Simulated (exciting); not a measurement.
# Core excitons at the Rb L₃ edge of RbBr

How far do the exchange and direct terms reshape the Rb L₃ edge of RbBr?

Calculated with exciting sodium; X-ray absorption, core-level Bethe-Salpeter equation, exchange and statically screened direct term, Tamm-Dancoff, all-electron LAPW+lo LDA.

The database entry behind the starting cell differs from later determinations by our own check (about 0.5 % short), so it need not match the best structure at ambient conditions.

## 1. The starting structure

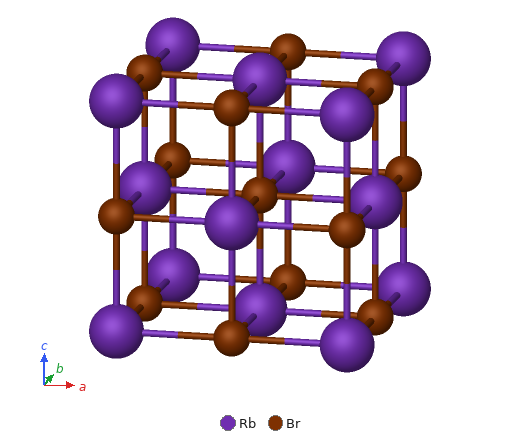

Start, viewed slightly off an axis; rubidium purple, bromine brown. This picture shows the conventional cell, with its axes. Some periodic images of atoms are drawn too.

Structure file:

```
Rb Br
1.0
     0.00000    3.42700    3.42700
     3.42700    0.00000    3.42700
     3.42700    3.42700    0.00000
Rb Br
1 1
Direct
  0.00000 0.00000 0.00000
  0.50000 0.50000 0.50000
```

Differences between curves are given as r.m.s. difference over r.m.s. height.

## 2. The self-consistent potential

The species files are the program's own, with muffin-tin radii set in the input.

input.xml reads:

```
<input>
  <title>RbBr</title>
  <structure speciespath="." autormt="false" epslat="1.0e-5">
    <crystal>
      <basevect>0.0000000000 6.4760914279 6.4760914279</basevect>
      <basevect>6.4760914279 0.0000000000 6.4760914279</basevect>
      <basevect>6.4760914279 6.4760914279 0.0000000000</basevect>
    </crystal>
    <species speciesfile="Rb.xml" rmt="2.464">
      <atom coord="0.0000000000 0.0000000000 0.0000000000"/>
    </species>
    <species speciesfile="Br.xml" rmt="2.300">
      <atom coord="0.5000000000 0.5000000000 0.5000000000"/>
    </species>
  </structure>
  <groundstate do="fromscratch" xctype="LDA_PW" ngridk="3 3 3" rgkmax="7" gmaxvr="14" nempty="8" swidth="0.001" maxscl="100" epsengy="1e-5"/>
</input>
```

Run with:

```console
> OMP_NUM_THREADS=1 mpirun -n 4 exciting
```

Numbers of over 12 decimals in the logs are rounded to 6 here.

What it wrote:

```text
EXCITING SODIUM started
********************************************************************************
* Ground-state run starting from atomic densities                              *
********************************************************************************
+ Starting initialization                                                      +
[... lattice and species ...]
 Spin treatment                             :    spin-unpolarised
 Number of Bravais lattice symmetries       :      48
[...]
+ Self-consistent loop stopped                                                 +
 STATE.OUT is written
********************************************************************************
* Groundstate module stopped                                                   *
********************************************************************************
 Total time spent (seconds)                 :        17.94
- CAUTION! Warnings have been written in file WARNING.OUT !                    -
| EXCITING SODIUM stopped                                                      =
[key lines of the parts left out:]
Total energy                               :     -5581.44348361
Fermi energy                               :         0.04853461
```

The job ended after 20 s (4 MPI ranks of Arm Neoverse V2, shared host).

The warnings file holds hints only, no warning.

The mesh shows a gap of 3.95 eV. Core levels (Dirac, from the valence top):

| atom | level | energy (eV) |
| --- | --- | --- |
| Rb | 2s1/2 | -1996.8 |
| Rb | 2p1/2 | -1812.0 |
| Rb | 2p3/2 | -1751.3 |
| Rb | 3s1/2 | -289.2 |
| Rb | 3p1/2 | -223.0 |
| Rb | 3p3/2 | -213.9 |
| Rb | 3d3/2 | -97.5 |
| Rb | 3d5/2 | -95.9 |

## 3. A richer basis for the empty states

Each species file gets more local orbitals, built from u and its energy derivative at 0.15 Ha and u at 0.9 Ha.

input.xml is that of step 2.

SPECIES.xml, added lines reads:

```
<lo l="L">  <!-- L = 0, 1, 2 -->
  <wf matchingOrder="0" trialEnergy="0.1500" searchE="false"/>
  <wf matchingOrder="1" trialEnergy="0.1500" searchE="false"/>
  <wf matchingOrder="0" trialEnergy="0.9000" searchE="false"/>
</lo>
```

Run with:

```console
> OMP_NUM_THREADS=1 mpirun -n 4 exciting
```

What it wrote:

```text
EXCITING SODIUM started
********************************************************************************
* Ground-state run starting from atomic densities                              *
********************************************************************************
+ Starting initialization                                                      +
[... lattice and species ...]
 Spin treatment                             :    spin-unpolarised
 Number of Bravais lattice symmetries       :      48
[...]
+ Self-consistent loop stopped                                                 +
 STATE.OUT is written
********************************************************************************
* Groundstate module stopped                                                   *
********************************************************************************
 Total time spent (seconds)                 :        12.24
- CAUTION! Warnings have been written in file WARNING.OUT !                    -
| EXCITING SODIUM stopped                                                      =
[key lines of the parts left out:]
Total energy                               :     -5581.44372839
Fermi energy                               :         0.04864520
```

It took 14 s on 4 MPI ranks.

Against the first ground state the total energy moves by -3 meV an atom and the gap by 0.00 eV.

## 4. Screening, kernels and BSE for Rb atom 1

The absorber has 6 Br at 3.43 Å (octahedral, site symmetry m-3m).

input.xml, as its differences from that of step 3:

```diff
@@ -15,3 +15,19 @@
   </structure>
-  <groundstate do="fromscratch" xctype="LDA_PW" ngridk="3 3 3" rgkmax="7" gmaxvr="14" nempty="8" swidth="0.001" maxscl="100" epsengy="1e-5"/>
+  <groundstate do="skip" xctype="LDA_PW" ngridk="3 3 3" rgkmax="7" gmaxvr="14" nempty="8" swidth="0.001" maxscl="100" epsengy="1e-5"/>
+  <xs xstype="BSE" ngridk="3 3 3" ngridq="3 3 3" vkloff="0.097 0.273 0.493" rgkmax="7" nempty="38" gqmax="3" lmaxapwwf="5" lmaxemat="3" broad="0.02352" tevout="true">
+    <energywindow intv="64.063 65.680" points="439"/>
+    <screening screentype="full" nempty="61"/>
+    <BSE xas="true" xasspecies="1" xasatom="1" xasedge="L3" bsetype="singlet" nstlxas="1 34"/>
+    <qpointset>
+      <qpoint>0 0 0</qpoint>
+    </qpointset>
+    <plan>
+      <doonly task="xsgeneigvec"/>
+      <doonly task="writepmatxs"/>
+      <doonly task="scrgeneigvec"/>
+      <doonly task="scrwritepmat"/>
+      <doonly task="screen"/>
+      <doonly task="scrcoulint"/>
+    </plan>
+  </xs>
 </input>
```

input.xml for the exchange start (cutoff and plan only) reads:

```
  gqmax="2"
  <plan>
    <doonly task="exccoulint"/>
  </plan>
```

input.xml for the last start (plan only) reads:

```
  <plan>
    <doonly task="bse"/>
  </plan>
```

Run with:

```console
> OMP_NUM_THREADS=1 mpirun -n 4 exciting
> OMP_NUM_THREADS=1 mpirun -n 4 exciting
> OMP_NUM_THREADS=4 exciting
```

What it wrote:

```text
| EXCITING SODIUM started for task xsgeneigvec ( 301)                          =
One-shot GS runs for BSE calculations
One-shot GS runs for k+qmt/2 grids
Info(xsgeneigvec): Generating eigenvectors for Q-point      1
Info(xsgeneigvec): Generation of eigenvectors finished
| EXCITING SODIUM started for task writepmatxs ( 320)                          =
Info(writepmatxs): Momentum matrix elements finished
| EXCITING SODIUM started for task scrgeneigvec ( 401)                         =
One-shot GS runs for BSE calculations
One-shot GS runs for k+qmt/2 grids
[...]
Info(setup_bse_block): Setting up RR part of hamiltonian
Info(setup_bse_block): Singlet spin state
Info(bse): Diagonalizing RR Hamiltonian (TDA)
Info(bse): Invoking Lapack routine ZHEEVR
      3672 eigen solutions found in the interval:
         i1=       1 i2=    3672
Info(bse): Writing excition energies and oscillator strengths to text file.
Info(makespectrum_dist): Making spectrum using formula for coupling with time reversed AR basis.
Info(makespectrum_dist): Using formalism for vanishing momentum transfer.
Info(writederived): Writing quantities derived from the macroscopic dielectric function.
Info(bselauncher): Spectrum finished for iqmt=  1
Info(bselauncher): All done for BSE type singlet
```

Wall time 5.5 min (4 MPI ranks).

Wall time by task: xsgeneigvec 3.5 s, writepmatxs 3.5 s, scrgeneigvec 2 s, scrwritepmat 1.7 s, screen 14 s, scrcoulint 60 s, exccoulint 3.6 min, bse 24 s.

The Rb L₃ spectrum of Rb atom 1 (energy from the Kohn–Sham onset, core level to the lowest empty state found on the meshes used, 1755.24 eV; the ground-state mesh sets it, and the shifted mesh has its lowest transition 0.50 eV above it; Im ε scaled to the maximum of the singlet run; cut below the end of the band set):

| E (eV) | Im ε |
| --- | --- |
| -6.0 | 0.02 |
| -5.0 | 0.03 |
| -4.0 | 0.05 |
| -3.0 | 0.09 |
| -2.0 | 0.19 |
| -1.0 | 0.67 |
| 0.0 | 0.95 |
| 1.0 | 0.67 |
| 2.0 | 0.45 |
| 3.0 | 0.33 |
| 4.0 | 0.26 |
| 5.0 | 0.27 |
| 6.0 | 0.21 |
| 7.0 | 0.19 |
| 8.0 | 0.20 |
| 9.0 | 0.21 |
| 10.0 | 0.20 |
| 11.0 | 0.28 |
| 12.0 | 0.29 |
| 13.0 | 0.24 |
| 14.0 | 0.19 |
| 15.0 | 0.19 |
| 16.0 | 0.17 |
| 17.0 | 0.16 |
| 18.0 | 0.16 |
| 19.0 | 0.16 |
| 20.0 | 0.14 |
| 21.0 | 0.14 |
| 22.0 | 0.14 |

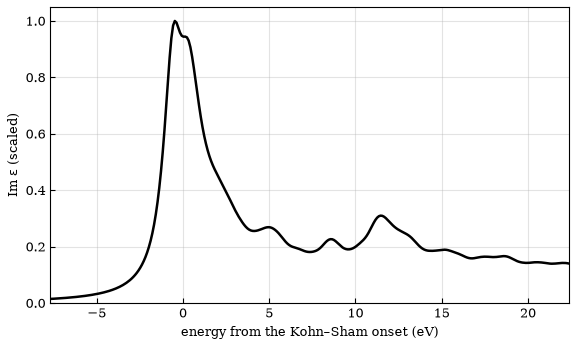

The Rb L₃ edge of Rb atom 1.

Maxima (height): -0.5 eV (1.00), 4.9 eV (0.27), 8.5 eV (0.23) and 11.5 eV (0.31).

The Hamiltonian has 3672 rows. The lowest groups of eigenvalues and the brightest ones, on the scale above (the program counts from the shifted mesh's onset, 0.50 eV higher). Core spinors bring spin-forbidden partners, so dark means forbidden by spin or by symmetry, and the shifted mesh splits states that symmetry would keep together:

| energy (eV) | states within 10 meV | relative strength |
| --- | --- | --- |
| -1.154 | 4 | 0.071 |
| -0.593 | 4 | 0.71 |
| -0.570 | 6 | 1.00 |
| -0.558 | 2 | 0.19 |
| -0.287 | 4 | 0.022 |
| 0.075 | 4 | 0.11 |
| 0.166 | 4 | 0.17 |
| 0.297 | 4 | 0.55 |
| 0.358 | 4 | 0.41 |
| 0.771 | 4 | 0.19 |

## 5. Independent particles

input.xml, as its differences from that of step 4:

```diff
@@ -19,3 +19,3 @@
     <screening screentype="full" nempty="61"/>
-    <BSE xas="true" xasspecies="1" xasatom="1" xasedge="L3" bsetype="singlet" nstlxas="1 34"/>
+    <BSE xas="true" xasspecies="1" xasatom="1" xasedge="L3" bsetype="IP" nstlxas="1 34"/>
     <qpointset>
@@ -24,8 +24,3 @@
     <plan>
-      <doonly task="xsgeneigvec"/>
-      <doonly task="writepmatxs"/>
-      <doonly task="scrgeneigvec"/>
-      <doonly task="scrwritepmat"/>
-      <doonly task="screen"/>
-      <doonly task="scrcoulint"/>
+      <doonly task="bse"/>
     </plan>
```

Run with:

```console
> OMP_NUM_THREADS=4 exciting
```

What it wrote:

```text
| EXCITING SODIUM started for task bse ( 445)                                  =
Info(bselauncher): Init time:    0.656383
Info(bselauncher): Setting up and diagonalizing BSE Hamiltonian.
Info(bselauncher): Using momentum transfer vectors from list :   1 to  1
Info(bselauncher): Distributing qmt-points over   1 processes.
Info(bselauncher): BSE type: IP
Info(bselauncher): Momentum transfer list index: iqmt=  1
Info(bselauncher): Momentum transfer: vqmtl=   0.000   0.000   0.000
Info(bse): Inspecting occupations...
Info(setranges_modxs): Number of non-reduced k-points:       27
[...]
highest unoccupied state:  47
  Opening gap with a scissor of:      0.000/H      0.000/eV
Info(select_transitions): Number of participating transitions:    3672
Info(bse): Selecting transitions...
Info(bse):bsegap (eV):  1755.739086
Info(bse): IP requested, nothing much to do
Info(bse): Writing excition energies and oscillator strengths to text file.
Info(makespectrum_dist): Making spectrum using formula for coupling with time reversed AR basis.
Info(makespectrum_dist): Using formalism for vanishing momentum transfer.
Info(writederived): Writing quantities derived from the macroscopic dielectric function.
Info(bselauncher): Spectrum finished for iqmt=  1
Info(bselauncher): All done for BSE type IP
```

It took 1.5 s on 4 threads.

Maxima (height): 5.2 eV (0.44), 6.9 eV (0.49), 10.3 eV (0.31), 14.7 eV (0.39) and 16.8 eV (0.33); 1 lower ones aren't listed. The spectrum differs from the singlet run by 88 % r.m.s. Moving the earlier curve by +5.9 eV leaves 44 %. The highest maximum lies at 6.9 eV (0.49), against -0.5 eV (1.00).

## 6. Exchange alone

input.xml, as its differences from that of step 5:

```diff
@@ -19,3 +19,3 @@
     <screening screentype="full" nempty="61"/>
-    <BSE xas="true" xasspecies="1" xasatom="1" xasedge="L3" bsetype="IP" nstlxas="1 34"/>
+    <BSE xas="true" xasspecies="1" xasatom="1" xasedge="L3" bsetype="RPA" nstlxas="1 34"/>
     <qpointset>
```

Run with:

```console
> OMP_NUM_THREADS=4 exciting
```

What it wrote:

```text
| EXCITING SODIUM started for task bse ( 445)                                  =
Info(bselauncher): Init time:    0.655449
Info(bselauncher): Setting up and diagonalizing BSE Hamiltonian.
Info(bselauncher): Using momentum transfer vectors from list :   1 to  1
Info(bselauncher): Distributing qmt-points over   1 processes.
Info(bselauncher): BSE type: RPA
Info(bselauncher): Momentum transfer list index: iqmt=  1
Info(bselauncher): Momentum transfer: vqmtl=   0.000   0.000   0.000
Info(bse): Inspecting occupations...
Info(setranges_modxs): Number of non-reduced k-points:       27
[...]
Info(setup_bse_block): Setting up RR part of hamiltonian
Info(setup_bse_block): Using RPA approximation
Info(bse): Diagonalizing RR Hamiltonian (TDA)
Info(bse): Invoking Lapack routine ZHEEVR
      3672 eigen solutions found in the interval:
         i1=       1 i2=    3672
Info(bse): Writing excition energies and oscillator strengths to text file.
Info(makespectrum_dist): Making spectrum using formula for coupling with time reversed AR basis.
Info(makespectrum_dist): Using formalism for vanishing momentum transfer.
Info(writederived): Writing quantities derived from the macroscopic dielectric function.
Info(bselauncher): Spectrum finished for iqmt=  1
Info(bselauncher): All done for BSE type RPA
```

Elapsed: 24 s, on 4 threads.

Maxima (height): 5.2 eV (0.44), 6.9 eV (0.49), 10.3 eV (0.31), 14.7 eV (0.39) and 16.8 eV (0.33); 1 lower ones aren't listed. The spectrum is that of the independent-particle run within 1 %.

## 7. Direct term alone

input.xml, as its differences from that of step 6:

```diff
@@ -19,3 +19,3 @@
     <screening screentype="full" nempty="61"/>
-    <BSE xas="true" xasspecies="1" xasatom="1" xasedge="L3" bsetype="RPA" nstlxas="1 34"/>
+    <BSE xas="true" xasspecies="1" xasatom="1" xasedge="L3" bsetype="triplet" nstlxas="1 34"/>
     <qpointset>
```

Run with:

```console
> OMP_NUM_THREADS=4 exciting
```

What it wrote:

```text
| EXCITING SODIUM started for task bse ( 445)                                  =
Info(bselauncher): Init time:    0.657382
Info(bselauncher): Setting up and diagonalizing BSE Hamiltonian.
Info(bselauncher): Using momentum transfer vectors from list :   1 to  1
Info(bselauncher): Distributing qmt-points over   1 processes.
Info(bselauncher): BSE type: triplet
Info(bselauncher): Momentum transfer list index: iqmt=  1
Info(bselauncher): Momentum transfer: vqmtl=   0.000   0.000   0.000
Info(bse): Inspecting occupations...
[...]
Info(setup_bse_block): Setting up RR part of hamiltonian
Info(setup_bse_block): Triplet spin state
Info(bse): Diagonalizing RR Hamiltonian (TDA)
Info(bse): Invoking Lapack routine ZHEEVR
      3672 eigen solutions found in the interval:
         i1=       1 i2=    3672
Info(bse): Writing excition energies and oscillator strengths to text file.
Info(makespectrum_dist): Making spectrum using formula for coupling with time reversed AR basis.
Info(makespectrum_dist): Using formalism for vanishing momentum transfer.
Info(writederived): Writing quantities derived from the macroscopic dielectric function.
Info(bselauncher): Spectrum finished for iqmt=  1
Info(bselauncher): All done for BSE type triplet
```

The job ended after 24 s (4 threads).

Maxima (height): -0.5 eV (1.00), 4.9 eV (0.27), 8.5 eV (0.23) and 11.5 eV (0.31). The spectrum is that of the singlet run within 1 %.

## 8. Broadening

Changed against the first singlet run: half width (eV) from 0.64 to 1.92.

input.xml, as its differences from that of step 7:

```diff
@@ -16,6 +16,6 @@
   <groundstate do="skip" xctype="LDA_PW" ngridk="3 3 3" rgkmax="7" gmaxvr="14" nempty="8" swidth="0.001" maxscl="100" epsengy="1e-5"/>
-  <xs xstype="BSE" ngridk="3 3 3" ngridq="3 3 3" vkloff="0.097 0.273 0.493" rgkmax="7" nempty="38" gqmax="3" lmaxapwwf="5" lmaxemat="3" broad="0.02352" tevout="true">
+  <xs xstype="BSE" ngridk="3 3 3" ngridq="3 3 3" vkloff="0.097 0.273 0.493" rgkmax="7" nempty="38" gqmax="3" lmaxapwwf="5" lmaxemat="3" broad="0.07056" tevout="true">
     <energywindow intv="64.063 65.680" points="439"/>
     <screening screentype="full" nempty="61"/>
-    <BSE xas="true" xasspecies="1" xasatom="1" xasedge="L3" bsetype="triplet" nstlxas="1 34"/>
+    <BSE xas="true" xasspecies="1" xasatom="1" xasedge="L3" bsetype="singlet" nstlxas="1 34"/>
     <qpointset>
```

Run with:

```console
> OMP_NUM_THREADS=4 exciting
```

What it wrote:

```text
| EXCITING SODIUM started for task bse ( 445)                                  =
Info(bselauncher): Init time:    0.654988
Info(bselauncher): Setting up and diagonalizing BSE Hamiltonian.
Info(bselauncher): Using momentum transfer vectors from list :   1 to  1
Info(bselauncher): Distributing qmt-points over   1 processes.
Info(bselauncher): BSE type: singlet
Info(bselauncher): Momentum transfer list index: iqmt=  1
Info(bselauncher): Momentum transfer: vqmtl=   0.000   0.000   0.000
Info(bse): Inspecting occupations...
[...]
Info(setup_bse_block): Setting up RR part of hamiltonian
Info(setup_bse_block): Singlet spin state
Info(bse): Diagonalizing RR Hamiltonian (TDA)
Info(bse): Invoking Lapack routine ZHEEVR
      3672 eigen solutions found in the interval:
         i1=       1 i2=    3672
Info(bse): Writing excition energies and oscillator strengths to text file.
Info(makespectrum_dist): Making spectrum using formula for coupling with time reversed AR basis.
Info(makespectrum_dist): Using formalism for vanishing momentum transfer.
Info(writederived): Writing quantities derived from the macroscopic dielectric function.
Info(bselauncher): Spectrum finished for iqmt=  1
Info(bselauncher): All done for BSE type singlet
```

The job ended after 24 s (4 threads).

The spectrum differs from the singlet run by 33 % r.m.s. The highest maximum lies at 0.1 eV (0.54), against -0.5 eV (1.00). Only the width of each line changes; the area stays. A table step wider than the lines misses their tops.

| E (eV) | first run | this run |
| --- | --- | --- |
| -11.0 | 0.01 | 0.02 |
| -10.0 | 0.01 | 0.03 |
| -9.0 | 0.01 | 0.03 |
| -8.0 | 0.01 | 0.04 |
| -7.0 | 0.02 | 0.05 |
| -6.0 | 0.02 | 0.06 |
| -5.0 | 0.03 | 0.09 |
| -4.0 | 0.05 | 0.12 |
| -3.0 | 0.09 | 0.19 |
| -2.0 | 0.19 | 0.30 |
| -1.0 | 0.67 | 0.45 |
| 0.0 | 0.95 | 0.54 |
| 1.0 | 0.67 | 0.51 |
| 2.0 | 0.45 | 0.42 |
| 3.0 | 0.33 | 0.35 |
| 4.0 | 0.26 | 0.29 |
| 5.0 | 0.27 | 0.26 |
| 6.0 | 0.21 | 0.24 |
| 7.0 | 0.19 | 0.22 |
| 8.0 | 0.20 | 0.21 |
| 9.0 | 0.21 | 0.21 |
| 10.0 | 0.20 | 0.22 |
| 11.0 | 0.28 | 0.23 |
| 12.0 | 0.29 | 0.23 |
| 13.0 | 0.24 | 0.22 |
| 14.0 | 0.19 | 0.20 |
| 15.0 | 0.19 | 0.18 |
| 16.0 | 0.17 | 0.17 |
| 17.0 | 0.16 | 0.16 |
| 18.0 | 0.16 | 0.16 |
| 19.0 | 0.16 | 0.15 |
| 20.0 | 0.14 | 0.14 |
| 21.0 | 0.14 | 0.13 |
| 22.0 | 0.14 | 0.12 |

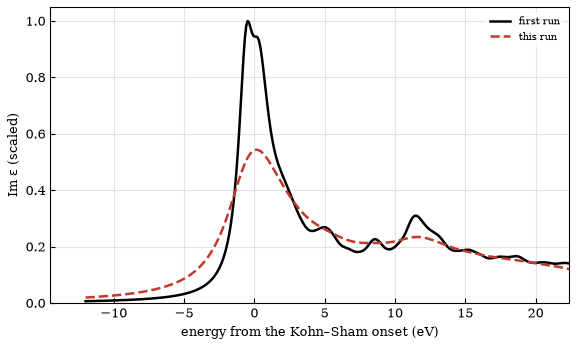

This run beside the first singlet run.

[end of part 1 of 2]

[Banner, clock and machine lines of the logs are left out without a mark of their own.]

[Logs are printed without paths, hosts, clocks, repeated set-up lines and the standing remarks that a program may print on its own settings, such as how far it seeks lower states.]

[Hosts, paths, dates, database ids (printed as entryN), source tags and the programs' standing remarks are cut or masked in the printed files.]
